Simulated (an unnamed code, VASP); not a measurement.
# GaN: VASP beside the unnamed code, part 3 of 3

Wanted: the spread between two codes on one cell, functional and k mesh.  Valence electrons are named where the data sets of a main pair hold unlike numbers.

VASP 6.6.1 and the unnamed code.

So far. Step 5 (VASP: band structure, PBE): At this level the cell is under a pressure of 7.3 GPa, so at these settings it is away from equilibrium. Step 9 (VASP: band structure, r2SCAN): The PAW data sets were made with PBE, which is usual practice but a small mismatch for other functionals. At this level the cell is under a pressure of 2.1 GPa, so at these settings it is away from equilibrium.

The database entry behind the starting cell differs from later determinations by our own check (about 0.3 % short, ideal inner coordinate), so it need not match the best structure at ambient conditions.

### 10. The unnamed code: band structure, r2SCAN

Level of this step: the unnamed code beside VASP: Kohn-Sham DFT, plane waves, r2SCAN (unnamed code).

The same cell, functional, mesh and smearing now go to the unnamed code, which takes its cutoff from its data sets.

The input, input.yaml:

```yaml
crystal:
  lattice:
    - [3.18, 0.0, 0.0]
    - [-1.59, 2.753960784, 0.0]
    - [0.0, 0.0, 5.166]
  atoms:
    - { symbol: Ga, position: [0.3333333333, 0.6666666667, 0.0] }
    - { symbol: Ga, position: [0.6666666667, 0.3333333333, 0.5] }
    - { symbol: "N", position: [0.3333333333, 0.6666666667, 0.375] }
    - { symbol: "N", position: [0.6666666667, 0.3333333333, 0.875] }
hamiltonian:
  xc: r2scan
  pseudopotentials: { kind: paw }
kpoints:
  mp_grid: { grid: [5, 5, 3] }
  band_path:
    path:
      - [0.0, 0.0, 0.0]
      - [0.13333, 0.0, 0.0]
      - [0.3, 0.0, 0.0]
      - [0.46667, 0.0, 0.0]
      - [0.46667, 0.06667, 0.0]
      - [0.41111, 0.17778, 0.0]
      - [0.35556, 0.28889, 0.0]
      - [0.28889, 0.28889, 0.0]
      - [0.17778, 0.17778, 0.0]
      - [0.06667, 0.06667, 0.0]
      - [0.0, 0.0, 0.03333]
      - [0.0, 0.0, 0.2]
      - [0.0, 0.0, 0.36667]
      - [0.0, 0.0, 0.5]
      - [0.16667, 0.0, 0.5]
      - [0.3, 0.0, 0.5]
      - [0.46667, 0.0, 0.5]
      - [0.46667, 0.06667, 0.5]
      - [0.41111, 0.17778, 0.5]
      - [0.35556, 0.28889, 0.5]
      - [0.28889, 0.28889, 0.5]
      - [0.17778, 0.17778, 0.5]
      - [0.06667, 0.06667, 0.5]
      - [0.5, 0.0, 0.46667]
      - [0.5, 0.0, 0.3]
      - [0.5, 0.0, 0.13333]
      - [0.33333, 0.33333, 0.0]
      - [0.33333, 0.33333, 0.16667]
      - [0.33333, 0.33333, 0.33333]
      - [0.33333, 0.33333, 0.5]
    npoints: 1
scf:
  occupations: { method: gaussian, width: 0.02 }
  n_extra_bands: 8
output:
  forces: true
  stress: true
  eigenvalues: true
  write_density: true
  write_potential: true
  elf: true
  volumetric_format: npy
```

Launch:

```
dft run input.yaml --threads 2 --pin off --max-ram 4608MiB --backend cpu --events-out ev --progress --plain --runs-dir out
```

Numbers of over 12 decimals in the logs are rounded to 6 here.

Log:

```text
[...]
Crystal: 4 atoms, lattice volume = 45.242 Å³
Basis set: ecut = 500 eV, 1129 PW (Γ), exchange–correlation on 96×96×160 points (64 copies of the dense FFT grid, shifted against one another)
Bands: 26, of which v1, the nominal top of the filled ones, is band 18 counted from 1 (17 counted from 0)
Symmetry: 12 space group operations
[...]
k-point 0: bands = [... 14 lower, 8.4892, 9.5246, 9.5828, 9.5828, 11.9628, 14.4361, 19.5893, 20.1815, ... 4 higher]
  k-point 1: bands = [... 14 lower, 8.7524, 8.7524, 9.2993, 9.2993, 13.6691, 14.5668, 18.9597, 19.4118, ... 4 higher]
  k-point 2: bands = [... 14 lower, 7.3698, 7.7811, 9.0869, 9.2391, 13.8915, 16.0081, 18.0357, 19.0179, ... 4 higher]
  k-point 9: bands = [... 14 lower, 5.4300, 6.5896, 7.2721, 7.9698, 15.4748, 16.6905, 17.8411, 18.1129, ... 4 higher]
[key lines of the parts left out:]
SCF converged after 8 iterations
Free energy (F): -8352.755232 eV
Fermi energy:    10.772874 eV
P = ⅓ Tr σ = 1.0406 GPa (10.406 kbar)
```

Elapsed: 3 s, on 2 threads of Arm Neoverse V2, shared host; peak memory 0.39 GiB.

### 11. Side by side

What differs besides the data sets and the points named for the pairs above, as far as they apply: VASP keeps PBE cores, the unnamed code makes them for the functional; the cutoff is 500 eV in the unnamed code and 520 eV in VASP. Total energies have different zeros and are not compared.

The two programs side by side:

```tsv
quantity	unnamed code	VASP	difference
pressure (GPa)	1.04	2.12	-1.08
pressure without the unnamed code's Pulay correction (GPa)	0.94	2.12	-1.18
gap over the path points (eV)	2.380	2.373	+0.007
```

Forces (eV/Å; atoms numbered as in POSCAR):

```tsv
atom	unnamed code x, y, z	VASP x, y, z
Ga1	0.000, 0.000, -0.141	0.000, 0.000, -0.136
Ga2	0.000, 0.000, -0.141	0.000, 0.000, -0.136
N3	0.000, 0.000, 0.141	0.000, 0.000, 0.136
N4	0.000, 0.000, 0.141	0.000, 0.000, 0.136
```

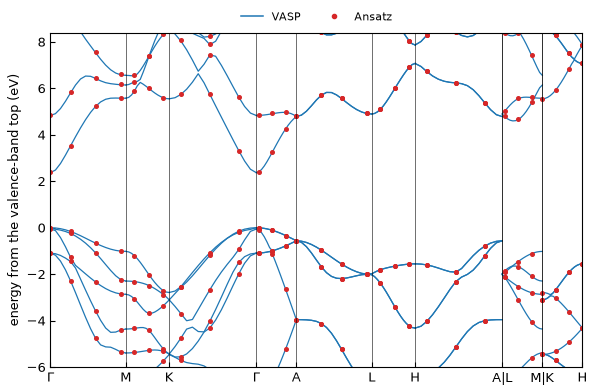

Bands from VASP (lines) and levels from the unnamed code (dots). Dots without a line are higher empty bands that the VASP plot leaves out.

Levels at points of the path, from each program's valence-band top (eV; 4 filled, then empty):

```tsv
k (reciprocal lattice)	unnamed code	VASP
0.000 0.000 0.000	-1.09 -0.06 0.00 0.00 2.38 4.85 10.01	-1.09 -0.06 0.00 0.00 2.37 4.83 10.00
0.133 0.000 0.000	-1.45 -1.27 -0.25 -0.16 3.53 5.82 9.22	-1.45 -1.27 -0.24 -0.16 3.52 5.80 9.21
0.300 0.000 0.000	-3.59 -2.33 -1.08 -0.67 5.24 6.45 7.54	-3.59 -2.34 -1.08 -0.67 5.22 6.43 7.53
0.467 0.000 0.000	-4.40 -2.85 -2.23 -1.01 5.59 6.17 6.60	-4.40 -2.85 -2.23 -1.01 5.58 6.15 6.58
0.467 0.067 0.000	-4.33 -3.06 -2.32 -1.20 5.89 6.29 6.57	-4.33 -3.07 -2.32 -1.20 5.88 6.28 6.55
0.411 0.178 0.000	-4.42 -3.68 -2.49 -2.02 6.00 7.38 7.41	-4.42 -3.68 -2.49 -2.02 5.99 7.37 7.38
0.356 0.289 0.000	-5.21 -3.35 -2.88 -2.71 5.60 8.36 8.69	-5.22 -3.35 -2.88 -2.71 5.59 8.33 8.66
0.289 0.289 0.000	-4.75 -3.69 -2.56 -2.54 5.74 8.07 8.77	-4.75 -3.69 -2.56 -2.54 5.74 8.04 8.74
0.178 0.178 0.000	-4.03 -2.67 -1.19 -1.08 5.75 7.45 7.90	-4.03 -2.67 -1.19 -1.08 5.74 7.44 7.88
0.067 0.067 0.000	-1.49 -0.93 -0.20 -0.15 3.32 5.64 9.62	-1.49 -0.93 -0.20 -0.15 3.31 5.62 9.61
```

The forces differ by 2.7 meV/Å r.m.s., which is 3.5 % of the r.m.s. force of 0.078 eV/Å (both taken over all components). Among the levels compared at these points, filled levels agree within 8 meV and empty ones within 32 meV. The unnamed code's pressure holds a Pulay correction of 0.10 GPa; VASP's holds none.

### 12. Other set-ups

Further runs change the set-up of one program: the unnamed code's method, potentials or start, or VASP's data sets, cutoff or form of LDA. The table gives the unnamed code less VASP for each quantity, since a change that brings one quantity closer may part another.

```tsv
run	r.m.s. force difference (meV/Å)	pressure (GPa)	gap over the path points (eV)	pressure without the unnamed code's Pulay correction (GPa)
as above	2.7	-1.1	0.0072	-1.2
cores kept as stored	2.7	-1.2	0.010	-1.3
The unnamed code's all-electron LAPW method	2.8	-0.97	0.026	
The unnamed code's larger PAW set (cutoff 1300 eV)	2.9	-0.92	0.025	
norm-conserving potentials (cutoff 1252 eV)	2.9	-1.1	0.053	-1.2
```

Wall times of the further runs, in the table's order: the unnamed code 2.9 s, the unnamed code 18 s, the unnamed code 16 s and the unnamed code 10 s, on 2 threads of Arm Neoverse V2, shared host.

### 13. What came out

```json
{"largest difference of a filled level at the path points (band structure, LDA)": "14 meV", "difference in pressure (band structure, LDA)": "-0.67 GPa", "largest difference of a filled level at the path points (band structure, PBE)": "3.1 meV", "difference in pressure (band structure, r2SCAN)": "-1.1 GPa"}
```

In words: The difference in pressure is -1.1 GPa (band structure, r2SCAN), beyond the 1 GPa picked in this series as the mark of a large difference. Band structure, PBE, the unnamed code's all-electron LAPW method: the difference in pressure goes from -0.0087 to -0.11 GPa; the difference in gap over the path points goes from -0.0069 to 0.011 eV. Band structure, r2SCAN, cores kept as stored: the difference in gap over the path points goes from 0.0072 to 0.010 eV. Band structure, r2SCAN, the unnamed code's all-electron LAPW method: the difference in gap over the path points goes from 0.0072 to 0.026 eV. Band structure, r2SCAN, the unnamed code's larger PAW set (cutoff 1300 eV): the difference in gap over the path points goes from 0.0072 to 0.025 eV. 1 further run of this series is not shown here. Such differences can come from data sets, numerical settings and the points named under the comparisons, not from the functional's error against experiment.

[Lines on the potential files, build, host, timing and source positions are cut from VASP's logs without a mark.]

[Logs are printed without paths, hosts, clocks, repeated set-up lines and the standing remarks that a program may print on its own settings, such as how far it seeks lower states.]

[Hosts, paths, dates, database ids (printed as entryN), source tags and the programs' standing remarks are cut or masked in the printed files.]
